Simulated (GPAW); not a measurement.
Consider Cu2GeS3 (Cc).

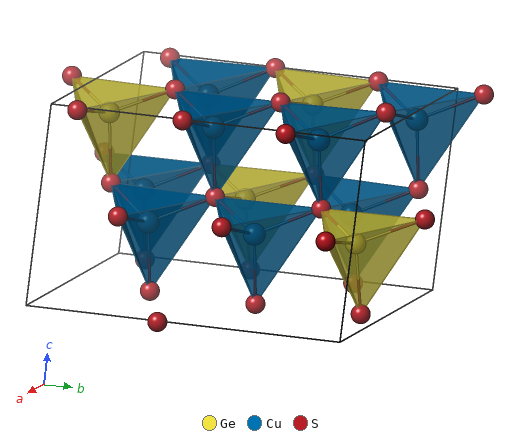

The structure (germanium yellow, copper blue, sulfur red). Bonds to atoms that aren't drawn are left out. Some periodic images of atoms are drawn too.

```xyz
12
Lattice="3.2089 -5.6015 0.0000 3.2089 5.6015 0.0000 -2.1043 0.0000 6.0862" Properties=species:S:1:pos:R:3 pbc="T T T"
Ge    3.2847   -0.9795    2.3079
Ge    2.2326    0.9795    5.3510
Cu    3.2267    2.7789    2.1925
Cu   -0.0158    0.9522    2.1912
Cu    2.1745   -2.7789    5.2356
Cu   -1.0680   -0.9522    5.2343
S     2.1427    0.9216    3.0038
S     1.0906   -0.9216    6.0470
S     1.1381   -4.6556    5.9936
S     2.1903    4.6556    2.9504
S     1.1149    2.7686    6.0084
S     2.1671   -2.7686    2.9653
```

Absorber: atom 1, with 2 S at 2.21 Å, 1 S at 2.32 Å and 1 S at 2.35 Å (distorted tetrahedral, site symmetry 1). Method: GPAW, LDA, excited-electron core hole (neutral cell), 12-atom cell with 6.4 Å between holes, 3×3×3 k points, dipole transitions, Gaussian full width 1.96 eV up to 4 eV, rising linearly to 3.5 eV at 25 eV.

Q: Where do the maxima of the Ge K edge fall?

Main maxima up to 30 eV above the zero (height): 1.8 eV (2.73), 9.8 eV (0.84), 14.8 eV (0.83) and 28.6 eV (0.78). A K edge sees empty p states on the absorber. 

The Ge K spectrum (energy from the lowest empty level; intensity scaled to a mean of 1 over the first 20 eV; polarised curves are means over the symmetry-equivalent atoms):

```csv
E (eV),isotropic,ε ∥ x,ε ∥ y,ε ∥ z
-2.0,0.00,0.00,0.01,0.01
-0.5,0.25,0.11,0.26,0.39
1.0,2.03,1.30,2.01,2.77
2.5,2.35,2.60,2.40,2.04
4.0,1.09,1.39,1.04,0.83
5.5,0.79,0.89,0.80,0.68
7.0,0.61,0.63,0.61,0.60
8.5,0.75,0.77,0.77,0.72
10.0,0.84,0.89,0.83,0.80
11.5,0.83,0.83,0.82,0.84
13.0,0.77,0.75,0.78,0.78
14.5,0.83,0.82,0.84,0.83
16.0,0.79,0.77,0.77,0.82
17.5,0.75,0.76,0.77,0.73
19.0,0.71,0.70,0.72,0.70
20.5,0.65,0.64,0.65,0.65
22.0,0.67,0.72,0.69,0.60
23.5,0.69,0.76,0.69,0.63
25.0,0.67,0.70,0.63,0.67
26.5,0.69,0.71,0.67,0.68
28.0,0.77,0.82,0.79,0.69
29.5,0.76,0.82,0.78,0.68
```

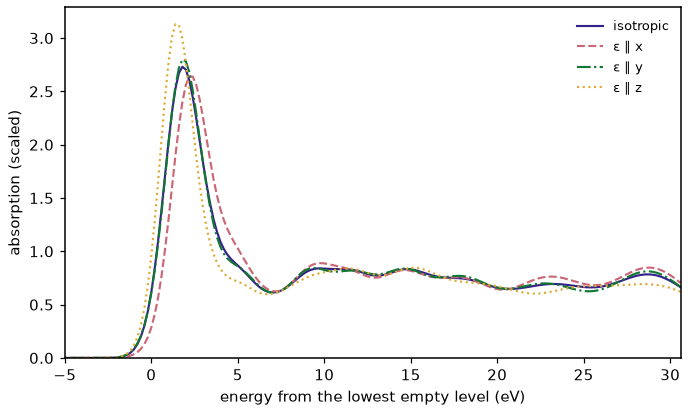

The Ge K edge.

The script folds with a Gaussian, whereas the core hole's own line is a Lorentzian, so the onset is too steep and the first peak too high. The unit cell's mesh shows no gap over 0.35 eV. That is right for a metallic compound; for a small-gap or correlated insulator it would be the fault of the functional or of the assumed magnetic order, and the hole would be screened too well. The holes are only 6.4 Å apart, so the shape is probably not converged with cell size; no larger cell was run here. The mesh is coarse (0.39 Å⁻¹ between points), so small maxima may be mesh ripples. The structure is a computed Materials Project entry and may be a hypothetical form.

Measured cost of the runs behind these results (GPAW, LDA, Cu2GeS3, 12 atoms, k-mesh 3×3×3, cutoff 430 eV), all on 4 MPI ranks of Intel Xeon Platinum 8488C (Sapphire Rapids), shared host:

| run | spectrum's k-mesh | empty bands | core hole | wall time |
| --- | --- | --- | --- | --- |
| SCF | – | – | – | 23 s |
| core-level spectrum | 3×3×3 | 133 | XCH | 58 s |

[Banner, clock and machine lines of the logs are left out without a mark of their own.]

[Logs are printed without paths, hosts, clocks, repeated set-up lines and the standing remarks that a program may print on its own settings, such as how far it seeks lower states.]

[Hosts, paths, dates, database ids (printed as entryN), source tags and the programs' standing remarks are cut or masked in the printed files.]

[Lists of maxima count a maximum above −3 eV only where it reaches 4 % of the highest in the window and stands out from its surroundings by 2 % of it (1.5 % where it reaches 55 %); shoulders and weaker maxima are passed over, and of the rest the first, up to two pre-edge ones and the few strongest are named.]
